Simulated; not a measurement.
**Nudged elastic band, with input and output: Si17C16 (part 1 of 3)**

The run: nudged elastic band of Si17C16 (defect cell, 33 atoms in the cell). Method and program: DFT PBE, scalar-relativistic, plane waves, PAW, no spin polarisation.

The structure derives from an entry of the Crystallography Open Database.

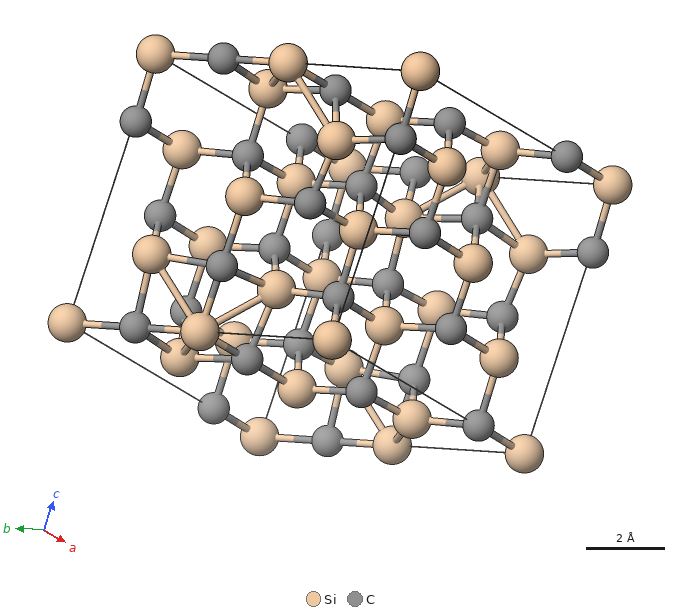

*The structure as given in the input (ball-and-stick view of the cell of the calculation, seen at an oblique angle). An atom can appear more than once, as a periodic image.*

### The input
```yaml
crystal:
  lattice:
    - [4.37973518, 4.37973518, -4.37973518]
    - [-4.37973518, -4.37973518, -4.37973518]
    - [-4.37973518, 4.37973518, 4.37973518]
  atoms:
    - { symbol: Si, position: [0.2719567411, 0.5005023742, 0.2716662613] }
    - { symbol: Si, position: [0.499779351, 0.250041459, 0.2491552719] }
    - { symbol: Si, position: [0.7508791061, 0.0007241081, 0.2506881919] }
    - { symbol: Si, position: [0.7303889721, 0.5029839048, 0.7303278352] }
    - { symbol: Si, position: [2.67292e-05, 0.4993462468, 0.5030094294] }
    - { symbol: Si, position: [0.2491027842, 0.2499253055, 0.4997162368] }
    - { symbol: Si, position: [0.4970902301, -0.0036593509, 0.4971474662] }
    - { symbol: Si, position: [0.7492117343, 0.7500687313, 0.4999960732] }
    - { symbol: Si, position: [0.9999838298, 0.7731524117, 0.269432251] }
    - { symbol: Si, position: [0.5029746069, 0.4993309098, 8.36444e-05] }
    - { symbol: Si, position: [0.7277741878, 0.2283489447, -0.000703327] }
    - { symbol: Si, position: [-0.0004044278, 0.2285766853, 0.7280015277] }
    - { symbol: Si, position: [0.2507436959, 1.0007417269, 0.7508171975] }
    - { symbol: Si, position: [0.5000708819, 0.7501752607, 0.7492656085] }
    - { symbol: Si, position: [7.69992e-05, 0.0023581077, 0.0001459399] }
    - { symbol: Si, position: [0.2694777128, 0.7728995469, -7.4511e-05] }
    - { symbol: C, position: [0.2436557355, 0.4997536352, 3.9268e-06] }
    - { symbol: C, position: [0.4935819196, 0.2499508282, 1.35491e-05] }
    - { symbol: C, position: [0.7495682061, -0.0065144375, -4.9667e-06] }
    - { symbol: C, position: [0.7494251299, 0.4998741103, 0.4933128511] }
    - { symbol: C, position: [-2.90742e-05, 0.4997590472, 0.2435530136] }
    - { symbol: C, position: [0.2503438248, 0.2439266239, 0.2503490065] }
    - { symbol: C, position: [0.5066839474, 0.0065440835, 0.2560880304] }
    - { symbol: C, position: [0.7438668937, 0.7503890557, 0.250560598] }
    - { symbol: C, position: [6.29321e-05, 0.7456247768, 4.21208e-05] }
    - { symbol: C, position: [0.4933351641, 0.4998698979, 0.7493828327] }
    - { symbol: C, position: [0.7560947196, 0.2558205056, 0.756118777] }
    - { symbol: C, position: [1.61702e-05, 0.249958541, 0.4935899855] }
    - { symbol: C, position: [0.2560936997, 0.0065494669, 0.5066993713] }
    - { symbol: C, position: [0.506360945, 0.7563203001, 0.5063542293] }
    - { symbol: C, position: [-1.7168e-05, -0.0065157673, 0.7495730065] }
    - { symbol: C, position: [0.2505252115, 0.750369498, 0.7438302553] }
    - { symbol: Si, position: [-0.0001333334, 0.5012827368, -0.0001618216] }
basis:
  ecutwfc: 420
  xc_grid: 2
kpoints:
  mp_grid: { grid: [2, 2, 2], shift: [0.5, 0.5, 0.5] }
hamiltonian:
  xc: pbe
scf:
  occupations: { method: gaussian, width: 0.02 }
output:
  forces: true
neb:
  images: 5
  f_tol: 0.05
  max_iterations: 70
  order_check: false
  final_atoms:
    - { symbol: Si, position: [0.2694777128, 0.5228995469, 0.249925489] }
    - { symbol: Si, position: [0.5029746069, 0.2493309098, 0.2500836444] }
    - { symbol: Si, position: [0.7277741878, -0.0216510553, 0.249296673] }
    - { symbol: Si, position: [0.7492117343, 0.5000687313, 0.7499960732] }
    - { symbol: Si, position: [-1.61702e-05, 0.5231524117, 0.519432251] }
    - { symbol: Si, position: [0.2719567411, 0.2505023742, 0.5216662613] }
    - { symbol: Si, position: [0.499779351, 4.1459e-05, 0.4991552719] }
    - { symbol: Si, position: [0.7508791061, 0.7507241081, 0.5006881919] }
    - { symbol: Si, position: [1.0000769992, 0.7523581077, 0.2501459399] }
    - { symbol: Si, position: [0.5000708819, 0.5001752607, -0.0007343915] }
    - { symbol: Si, position: [0.7303889721, 0.2529839048, -0.0196721648] }
    - { symbol: Si, position: [2.67292e-05, 0.2493462468, 0.7530094294] }
    - { symbol: Si, position: [0.2491027842, 0.9999253055, 0.7497162368] }
    - { symbol: Si, position: [0.4970902301, 0.7463406491, 0.7471474662] }
    - { symbol: Si, position: [-0.0004044278, -0.0214233147, -0.0219984723] }
    - { symbol: Si, position: [0.2507436959, 0.7507417269, 0.0008171975] }
    - { symbol: C, position: [0.2505252115, 0.500369498, -0.0061697447] }
    - { symbol: C, position: [0.4933351641, 0.2498698979, -0.0006171673] }
    - { symbol: C, position: [0.7560947196, 0.0058205056, 0.006118777] }
    - { symbol: C, position: [0.7438668937, 0.5003890557, 0.500560598] }
    - { symbol: C, position: [6.29321e-05, 0.4956247768, 0.2500421208] }
    - { symbol: C, position: [0.2436557355, 0.2497536352, 0.2500039268] }
    - { symbol: C, position: [0.4935819196, -4.91718e-05, 0.2500135491] }
    - { symbol: C, position: [0.7495682061, 0.7434855625, 0.2499950333] }
    - { symbol: C, position: [-1.7168e-05, 0.7434842327, -0.0004269935] }
    - { symbol: C, position: [0.506360945, 0.5063203001, 0.7563542293] }
    - { symbol: C, position: [0.7494251299, 0.2498741103, 0.7433128511] }
    - { symbol: C, position: [-2.90742e-05, 0.2497590472, 0.4935530136] }
    - { symbol: C, position: [0.2503438248, -0.0060733761, 0.5003490065] }
    - { symbol: C, position: [0.5066839474, 0.7565440835, 0.5060880304] }
    - { symbol: C, position: [1.61702e-05, -4.1459e-05, 0.7435899855] }
    - { symbol: C, position: [0.2560936997, 0.7565494669, 0.7566993713] }
    - { symbol: Si, position: [-0.0001333334, 0.2512827368, 0.2498381784] }
```

Run on 4 threads of Arm Neoverse N1, 98 GiB of memory available, shared host.

Run as:
```bash
dft run input.yaml --threads 4 --pin off --max-ram 10240MiB --backend cpu --events-out ev --progress --plain --runs-dir out
```

### Output
```
Warning: neb: disabling space-group detection — the band's intermediate images generally break the endpoint symmetry, so no spatial operation reduces the k-mesh or symmetrises the density, except that a semilocal band can use its path's symmetry ahead of convergence; time reversal is kept, so that k and −k are solved as one point where they differ and the mesh holds both, and exact exchange and, on two spinor components, a DFT+U term hold to it where the run has them: on two components no moment then forms, and a state that bears one, which a typed moment (crystal.atoms[].spin; refused beside efield: under a hybrid functional) reaches, can lie lower, under hf by electronvolts; crystal.symmetry.detect: false (a key that needs symmetry detection or time reversal refuses this as the deck is read) with time_reversal: false beside it drops time reversal too
Engine: dft, aarch64-unknown-linux-gnu
Pseudopotentials: kind: paw
Pseudopotential: Si, paw, valence charge 4, recommended cutoff 420 eV (normal), Si.paw
Pseudopotential: C, paw, valence charge 4, recommended cutoff 420 eV (normal), C.paw
Functional definition: PBE
  parameter kappa = 0.804
  parameter beta = 0.06672455060314922
  exchange = pbe_x(kappa = kappa, mu = beta*pi^2/3)
  correlation = pbe_c(beta = beta)
parallel-image band execution: 4 concurrent image workers
NEB image 0
Crystal: 33 atoms, lattice volume = 336.050 Å³
Basis set: ecut = 420 eV, 6603 PW (Γ), exchange–correlation on 108×108×108 points (8 copies of the dense FFT grid, shifted against one another)
Bands: 99, of which v1, the nominal top of the filled ones, is band 66 counted from 1 (65 counted from 0)
Symmetry: 1 space group operations
k-points: 4 of 8 (time reversal used)
Non-local potential: Si, projectors of the file, l = 0: 2, l = 1: 2, l = 2: 2
Non-local potential: C, projectors of the file, l = 0: 2, l = 1: 2, l = 2: 1
PAW form: soft (Blöchl's): semilocal exchange-correlation on the pseudo side does not see the compensation charge
PAW one-centre angular grid: Si, 110 points (default); XC on 64 Gauss nodes
PAW one-centre angular grid: C, 110 points (default); XC on 64 Gauss nodes
Initial density: superposition of atomic densities (neutral atoms: chi_scale 0, normalization atom), corrected by the library's trained network
Initial wavefunctions: pseudopotential atomic-orbital guess
Functional: x = pbe(κ = 0.804, μ = 0.2195149727645171), c = pbe(β = 0.06672455060314922)
SCF iter   1: F=—  HF=-14820.616998 eV  |F-HF|=—  |Δ(HF+E_count)|=         —  Δρ=8.93e-3  dr2=4.25e-1  ethr=1.77e-3  ⟨swp⟩=6.2  Hψ=1850  notcnv=0  defer=29
preconditioner: auto → Resta (q_TF=auto, 2.335 Å⁻¹)  ε∞=4.9  [insulator: Δε(μ)=0.035 eV  Ē_g=11.856 eV  σ=0.020 eV  W_gap=0.50  n_scr=78 (ndim 8)  ℏωp=23.3 eV  f_vac=0.000  D(μ)=36.97/eV (n_scr^D=530)  ε∞_Penn≈4.9]
SCF iter   2: F=—  HF=-14820.527831 eV  |F-HF|=—  |Δ(HF+E_count)|=   8.92e-2  Δρ=4.18e-3  dr2=7.77e-2  ethr=3.22e-4  ⟨swp⟩=3.8  Hψ=678  notcnv=0  defer=102
SCF iter   3: F=—  HF=-14820.514540 eV  |F-HF|=—  |Δ(HF+E_count)|=   1.33e-2  Δρ=1.33e-3  dr2=6.76e-3  ethr=5.88e-5  ⟨swp⟩=3.5  Hψ=582  notcnv=0  defer=107
SCF iter   4: F=—  HF=-14820.514220 eV  |F-HF|=—  |Δ(HF+E_count)|=   3.20e-4  Δρ=2.25e-4  dr2=1.98e-4  ethr=5.12e-6  ⟨swp⟩=2.2  Hψ=553  notcnv=0  defer=107
SCF iter   5: F=—  HF=-14820.514239 eV  |F-HF|=—  |Δ(HF+E_count)|=   1.99e-5  Δρ=1.05e-4  dr2=4.41e-5  ethr=1.50e-7  ⟨swp⟩=2.0  Hψ=545  notcnv=0  defer=107
SCF iter   6: F=—  HF=-14820.514106 eV  |F-HF|=—  |Δ(HF+E_count)|=   1.34e-4  Δρ=1.95e-5  dr2=1.40e-6  ethr=3.34e-8  ⟨swp⟩=2.0  Hψ=565  notcnv=0  defer=107
SCF iter   7: F=—  HF=-14820.514106 eV  |F-HF|=—  |Δ(HF+E_count)|=   5.77e-7  Δρ=1.09e-5  dr2=5.15e-7  ethr=1.06e-9  ⟨swp⟩=2.0  Hψ=548  notcnv=0  defer=107
SCF iter   8: F=-14820.514106 eV  HF=-14820.514106 eV  |F-HF|=4.17e-9  |Δ(HF+E_count)|=   2.15e-8  Δρ=1.87e-6  dr2=1.46e-8  ethr=7.58e-11  ⟨swp⟩=3.0  Hψ=1441  notcnv=0
SCF 1 converged in 8 iterations: F = -14820.514106 eV  dr2 = 1.46e-8
  greatest PAW one-centre occupation: 0.654 electrons in one spin orbital (limit 2), on the C atom at site 21 (counted from 0), in its partial waves of l = 0
NSCF: frozen V_eff on 4 k-points
NEB image 6
SCF iter   1: F=—  HF=-14820.616972 eV  |F-HF|=—  |Δ(HF+E_count)|=         —  Δρ=8.93e-3  dr2=4.25e-1  ethr=1.77e-3  ⟨swp⟩=6.2  Hψ=1851  notcnv=0  defer=28
preconditioner: auto → Resta (q_TF=auto, 2.335 Å⁻¹)  ε∞=4.9  [insulator: Δε(μ)=0.035 eV  Ē_g=11.856 eV  σ=0.020 eV  W_gap=0.50  n_scr=78 (ndim 8)  ℏωp=23.3 eV  f_vac=0.000  D(μ)=36.98/eV (n_scr^D=530)  ε∞_Penn≈4.9]
SCF iter   2: F=—  HF=-14820.527805 eV  |F-HF|=—  |Δ(HF+E_count)|=   8.92e-2  Δρ=4.18e-3  dr2=7.76e-2  ethr=3.22e-4  ⟨swp⟩=3.8  Hψ=689  notcnv=0  defer=102
SCF iter   3: F=—  HF=-14820.514499 eV  |F-HF|=—  |Δ(HF+E_count)|=   1.33e-2  Δρ=1.33e-3  dr2=6.77e-3  ethr=5.88e-5  ⟨swp⟩=3.5  Hψ=582  notcnv=0  defer=107
SCF iter   4: F=—  HF=-14820.514171 eV  |F-HF|=—  |Δ(HF+E_count)|=   3.28e-4  Δρ=2.22e-4  dr2=1.92e-4  ethr=5.13e-6  ⟨swp⟩=2.2  Hψ=554  notcnv=0  defer=107
SCF iter   5: F=—  HF=-14820.514203 eV  |F-HF|=—  |Δ(HF+E_count)|=   3.18e-5  Δρ=1.04e-4  dr2=4.36e-5  ethr=1.46e-7  ⟨swp⟩=2.0  Hψ=545  notcnv=0  defer=107
SCF iter   6: F=—  HF=-14820.514106 eV  |F-HF|=—  |Δ(HF+E_count)|=   9.72e-5  Δρ=1.91e-5  dr2=1.36e-6  ethr=3.31e-8  ⟨swp⟩=2.0  Hψ=565  notcnv=0  defer=107
SCF iter   7: F=—  HF=-14820.514106 eV  |F-HF|=—  |Δ(HF+E_count)|=   5.69e-7  Δρ=1.08e-5  dr2=5.11e-7  ethr=1.03e-9  ⟨swp⟩=2.0  Hψ=548  notcnv=0  defer=107
SCF iter   8: F=-14820.514106 eV  HF=-14820.514106 eV  |F-HF|=3.65e-9  |Δ(HF+E_count)|=   2.60e-8  Δρ=1.88e-6  dr2=1.51e-8  ethr=7.58e-11  ⟨swp⟩=3.0  Hψ=1440  notcnv=0
SCF 2 converged in 8 iterations: F = -14820.514106 eV  dr2 = 1.51e-8
[... from here on the iterations of each SCF are left out, up to the last one ...]
NSCF: frozen V_eff on 4 k-points
NEB end point (image 0): max|allowed force component| = 1.861e-2 eV/Å (the criterion of neb.relax_end_points is 1.000e-2)
NEB end point (image 6): max|allowed force component| = 1.861e-2 eV/Å (the criterion of neb.relax_end_points is 1.000e-2)
NEB image 1
preconditioner: auto → Resta (q_TF=auto, 2.335 Å⁻¹)  ε∞=4.9  [insulator: Δε(μ)=0.076 eV  Ē_g=11.837 eV  σ=0.020 eV  W_gap=0.99  n_scr=78 (ndim 8)  ℏωp=23.3 eV  f_vac=0.000  D(μ)=1.15/eV (n_scr^D=0)  ε∞_Penn≈4.9]
SCF 3 converged in 8 iterations: F = -14816.855105 eV  dr2 = 3.05e-8
NEB image 2
preconditioner: auto → Resta (q_TF=auto, 2.335 Å⁻¹)  ε∞=4.9  [insulator: Δε(μ)=0.079 eV  Ē_g=11.802 eV  σ=0.020 eV  W_gap=0.99  n_scr=78 (ndim 8)  ℏωp=23.3 eV  f_vac=0.000  D(μ)=0.73/eV (n_scr^D=0)  ε∞_Penn≈4.9]
SCF 4 converged in 8 iterations: F = -14801.734376 eV  dr2 = 5.49e-8
NEB image 3
preconditioner: auto → Resta (q_TF=auto, 2.335 Å⁻¹)  ε∞=4.9  [insulator: Δε(μ)=0.216 eV  Ē_g=11.787 eV  σ=0.020 eV  W_gap=1.00  n_scr=78 (ndim 8)  ℏωp=23.3 eV  f_vac=0.000  D(μ)=0.00/eV (n_scr^D=0)  ε∞_Penn≈4.9]
SCF 5 converged in 8 iterations: F = -14788.703631 eV  dr2 = 4.44e-8
NEB image 4
preconditioner: auto → Resta (q_TF=auto, 2.335 Å⁻¹)  ε∞=4.9  [insulator: Δε(μ)=0.092 eV  Ē_g=11.800 eV  σ=0.020 eV  W_gap=1.00  n_scr=78 (ndim 8)  ℏωp=23.3 eV  f_vac=0.000  D(μ)=0.18/eV (n_scr^D=0)  ε∞_Penn≈4.9]
SCF 6 converged in 8 iterations: F = -14801.467824 eV  dr2 = 8.26e-8
NEB image 5
preconditioner: auto → Resta (q_TF=auto, 2.335 Å⁻¹)  ε∞=4.9  [insulator: Δε(μ)=0.073 eV  Ē_g=11.836 eV  σ=0.020 eV  W_gap=0.99  n_scr=78 (ndim 8)  ℏωp=23.3 eV  f_vac=0.000  D(μ)=1.03/eV (n_scr^D=0)  ε∞_Penn≈4.9]
SCF 7 converged in 8 iterations: F = -14816.692420 eV  dr2 = 1.84e-8
NEB iter   1: max|band force component| = 1.078e2 eV/Å  barrier→ = 31.8105 eV  barrier← = 31.8105 eV  Δτ_max = 0.2000 Å  (56 SCF iters)
NEB image 1
Initial density: handed on by an earlier stage of this run
Initial wavefunctions: those handed on with the density
preconditioner: auto → Kerker (q_TF=auto, 2.335 Å⁻¹)  [metal: Δε(μ)=0.003 eV  Ē_g=11.858 eV  σ=0.020 eV  W_gap=0.09  n_scr=78 (ndim 8)  ℏωp=23.3 eV  f_vac=0.000  D(μ)=31.76/eV (n_scr^D=380)]
preconditioner: auto → Resta (q_TF=auto, 2.335 Å⁻¹)  ε∞=4.8  [insulator: Δε(μ)=0.148 eV  Ē_g=11.862 eV  σ=0.020 eV  W_gap=0.58  n_scr=78 (ndim 8)  ℏωp=23.3 eV  f_vac=0.000  D(μ)=37.88/eV (n_scr^D=530)  ε∞_Penn≈4.8]
SCF 8 converged in 8 iterations: F = -14818.970670 eV  dr2 = 2.93e-8
NEB image 2
preconditioner: auto → Resta (q_TF=auto, 2.335 Å⁻¹)  ε∞=4.9  [insulator: Δε(μ)=0.059 eV  Ē_g=11.816 eV  σ=0.020 eV  W_gap=0.96  n_scr=78 (ndim 8)  ℏωp=23.3 eV  f_vac=0.000  D(μ)=4.11/eV (n_scr^D=18)  ε∞_Penn≈4.9]
SCF 9 converged in 8 iterations: F = -14814.927691 eV  dr2 = 3.80e-8
NEB image 3
preconditioner: auto → Resta (q_TF=auto, 2.335 Å⁻¹)  ε∞=4.9  [insulator: Δε(μ)=0.032 eV  Ē_g=11.803 eV  σ=0.020 eV  W_gap=0.75  n_scr=78 (ndim 8)  ℏωp=23.3 eV  f_vac=0.000  D(μ)=14.69/eV (n_scr^D=134)  ε∞_Penn≈4.9]
SCF 10 converged in 9 iterations: F = -14812.181618 eV  dr2 = 1.83e-8
NEB image 4
preconditioner: auto → Resta (q_TF=auto, 2.335 Å⁻¹)  ε∞=4.9  [insulator: Δε(μ)=0.066 eV  Ē_g=11.816 eV  σ=0.020 eV  W_gap=0.98  n_scr=78 (ndim 8)  ℏωp=23.3 eV  f_vac=0.000  D(μ)=2.40/eV (n_scr^D=12)  ε∞_Penn≈4.9]
SCF 11 converged in 8 iterations: F = -14814.917667 eV  dr2 = 4.09e-8
NEB image 5
preconditioner: auto → Resta (q_TF=auto, 2.335 Å⁻¹)  ε∞=4.8  [insulator: Δε(μ)=0.171 eV  Ē_g=11.866 eV  σ=0.020 eV  W_gap=0.54  n_scr=78 (ndim 8)  ℏωp=23.3 eV  f_vac=0.000  D(μ)=37.29/eV (n_scr^D=530)  ε∞_Penn≈4.8]
SCF 12 converged in 8 iterations: F = -14818.965661 eV  dr2 = 2.31e-8
NEB iter   2: max|band force component| = 3.219e1 eV/Å  barrier→ = 8.3325 eV  barrier← = 8.3325 eV  Δτ_max = 0.1917 Å  (41 SCF iters)
[... from here on the SCF iterations and repeated set-up lines of each step are left out, up to the last step ...]
NEB image 1
SCF 13 converged in 8 iterations: F = -14819.844971 eV  dr2 = 1.25e-8
NEB image 2
SCF 14 converged in 8 iterations: F = -14818.434525 eV  dr2 = 1.72e-8
NEB image 3
SCF 15 converged in 10 iterations: F = -14817.250748 eV  dr2 = 2.26e-9
NEB image 4
SCF 16 converged in 8 iterations: F = -14818.405865 eV  dr2 = 1.73e-8
NEB image 5
SCF 17 converged in 8 iterations: F = -14819.843399 eV  dr2 = 2.23e-8
NEB iter   3: max|band force component| = 1.713e1 eV/Å  barrier→ = 3.2634 eV  barrier← = 3.2634 eV  Δτ_max = 0.1539 Å  (42 SCF iters)
NEB image 1
SCF 18 converged in 7 iterations: F = -14820.013082 eV  dr2 = 7.30e-8
NEB image 2
SCF 19 converged in 8 iterations: F = -14819.811132 eV  dr2 = 7.05e-8
NEB image 3
SCF 20 converged in 8 iterations: F = -14819.445946 eV  dr2 = 2.63e-8
NEB image 4
SCF 21 converged in 8 iterations: F = -14819.808464 eV  dr2 = 7.65e-8
NEB image 5
SCF 22 converged in 7 iterations: F = -14820.022034 eV  dr2 = 3.37e-8
NEB iter   4: max|band force component| = 6.141e0 eV/Å  barrier→ = 1.0682 eV  barrier← = 1.0682 eV  Δτ_max = 0.0913 Å  (38 SCF iters)
NEB image 1
SCF 23 converged in 7 iterations: F = -14820.043889 eV  dr2 = 1.30e-8
NEB image 2
SCF 24 converged in 7 iterations: F = -14820.058767 eV  dr2 = 6.54e-8
NEB image 3
SCF 25 converged in 8 iterations: F = -14819.913452 eV  dr2 = 4.20e-8
NEB image 4
SCF 26 converged in 7 iterations: F = -14820.056371 eV  dr2 = 5.00e-8
NEB image 5
SCF 27 converged in 6 iterations: F = -14820.050575 eV  dr2 = 4.82e-8
NEB iter   5: max|band force component| = 2.778e0 eV/Å  barrier→ = 0.6007 eV  barrier← = 0.6007 eV  Δτ_max = 0.0396 Å  (35 SCF iters)
NEB image 1
SCF 28 converged in 6 iterations: F = -14820.056715 eV  dr2 = 5.87e-8
NEB image 2
SCF 29 converged in 7 iterations: F = -14820.136583 eV  dr2 = 3.23e-8
NEB image 3
SCF 30 converged in 7 iterations: F = -14820.049376 eV  dr2 = 7.49e-8
NEB image 4
SCF 31 converged in 7 iterations: F = -14820.137361 eV  dr2 = 2.93e-8
NEB image 5
SCF 32 converged in 6 iterations: F = -14820.062997 eV  dr2 = 7.92e-8
NEB iter   6: max|band force component| = 8.254e-1 eV/Å  barrier→ = 0.4647 eV  barrier← = 0.4647 eV  Δτ_max = 0.0524 Å  (33 SCF iters)
NEB image 1
SCF 33 converged in 6 iterations: F = -14820.059376 eV  dr2 = 5.07e-8
NEB image 2
SCF 34 converged in 7 iterations: F = -14820.202053 eV  dr2 = 3.26e-8
NEB image 3
SCF 35 converged in 7 iterations: F = -14820.080702 eV  dr2 = 1.18e-8
NEB image 4
SCF 36 converged in 7 iterations: F = -14820.218329 eV  dr2 = 4.07e-8
NEB image 5
SCF 37 converged in 6 iterations: F = -14820.065066 eV  dr2 = 5.75e-8
NEB iter   7: max|band force component| = 4.901e-1 eV/Å  barrier→ = 0.4547 eV  barrier← = 0.4547 eV  CI = image 1  Δτ_max = 0.1962 Å  (33 SCF iters)
NEB image 1
SCF 38 converged in 7 iterations: F = -14820.051256 eV  dr2 = 9.01e-8
NEB image 2
SCF 39 converged in 8 iterations: F = -14820.439889 eV  dr2 = 6.86e-9
NEB image 3
SCF 40 converged in 9 iterations: F = -14820.123795 eV  dr2 = 2.20e-9
NEB image 4
SCF 41 converged in 8 iterations: F = -14820.471218 eV  dr2 = 3.93e-9
NEB image 5
SCF 42 converged in 7 iterations: F = -14820.059756 eV  dr2 = 1.26e-8
NEB iter   8: max|band force component| = 1.100e0 eV/Å  barrier→ = 0.4628 eV  barrier← = 0.4628 eV  CI = image 1  Δτ_max = 0.0993 Å  (39 SCF iters)
NEB image 1
SCF 43 converged in 7 iterations: F = -14820.083571 eV  dr2 = 6.46e-8
NEB image 2
SCF 44 converged in 7 iterations: F = -14820.655515 eV  dr2 = 3.66e-8
NEB image 3
SCF 45 converged in 8 iterations: F = -14820.493547 eV  dr2 = 1.25e-8
NEB image 4
SCF 46 converged in 7 iterations: F = -14820.685951 eV  dr2 = 2.55e-8
NEB image 5
SCF 47 converged in 8 iterations: F = -14820.087992 eV  dr2 = 1.16e-8
NEB iter   9: max|band force component| = 1.125e0 eV/Å  barrier→ = 0.4305 eV  barrier← = 0.4305 eV  CI = image 1  Δτ_max = 0.0500 Å  (37 SCF iters)
```

Time and hardware: the PBE path search behind this (33 atoms in its input) took 21 min of wall time on 4 threads of Arm Neoverse N1. The machine was shared, so the time is rough. The program was a development build.
